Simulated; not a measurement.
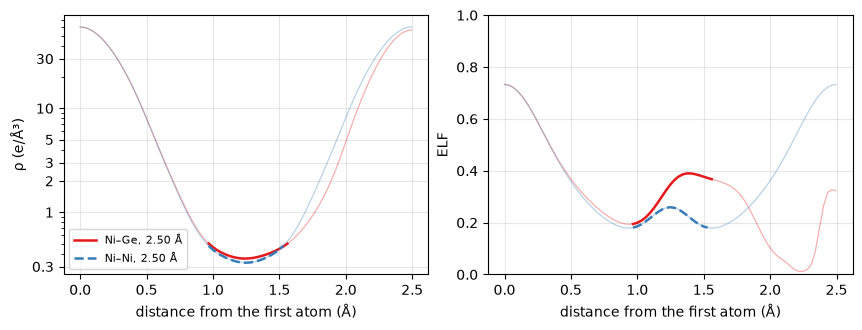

Figure. Ni3Ge. Valence charge density (pseudo) and ELF along straight lines between neighbouring atoms. Thin, pale parts lie inside the atomic spheres.

Space group Pm-3m; a structure from a database of computed crystals, not necessarily the ambient phase; computed pressure about 8 GPa in this cell; the program warned that a starting moment wasn't kept; spin-polarised, but the moments vanished.

Method: Kohn-Sham DFT of a periodic cell, PBE, built-in PAW.

The density is the valence pseudo-density of a PAW calculation; it isn't the true density close to the nuclei.

The calculation's input:

```
crystal:
  lattice:
    - [3.5303341067, 0.0, 0.0]
    - [0.0, 3.5303341067, 0.0]
    - [0.0, 0.0, 3.5303341067]
  atoms:
    - { symbol: Ge, position: [0.0, 0.0, 0.0] }
    - { symbol: Ni, position: [0.5, 0.5, 0.0], spin: 2.5 }
    - { symbol: Ni, position: [0.0, 0.5, 0.5], spin: 2.5 }
    - { symbol: Ni, position: [0.5, 0.0, 0.5], spin: 2.5 }
hamiltonian:
  xc: pbe
  pseudopotentials: { kind: paw }
magnetization:
  spin_polarized: true
kpoints:
  mp_grid: { grid: [8, 8, 8] }
scf:
  occupations: { method: fermi_dirac, width: 0.05 }
output:
  forces: true
  stress: true
  eigenvalues: true
  write_density: true
  write_potential: true
  elf: true
  volumetric_format: npy
```

Command:

```sh
dft run input.yaml --threads 2 --pin off --max-ram 5120MiB --backend cpu --events-out ev --progress --plain --runs-dir out
```

Below, planes, directions and counts refer to the conventional cell (a = 3.53 Å, b = 3.53 Å, c = 3.53 Å, α = 90.00°, β = 90.00°, γ = 90.00°).

Q: Compare the contacts.

A: Ni–Ge (2.50 Å): ρ is about 0.36 e/Å³ halfway; the ELF is about 0.35 at the midpoint.
Ni–Ni (2.50 Å): the density is about 0.33 e/Å³ at the midpoint; the ELF is about 0.25 at the midpoint: no shared electron pair shows on this line.

Cost: the PBE single point behind this (4 atoms in its input) took 8.8 s on 2 threads of Intel Xeon at 2.7 GHz, with a peak memory of 0.49 GiB. The host was shared, and the program was a development build.
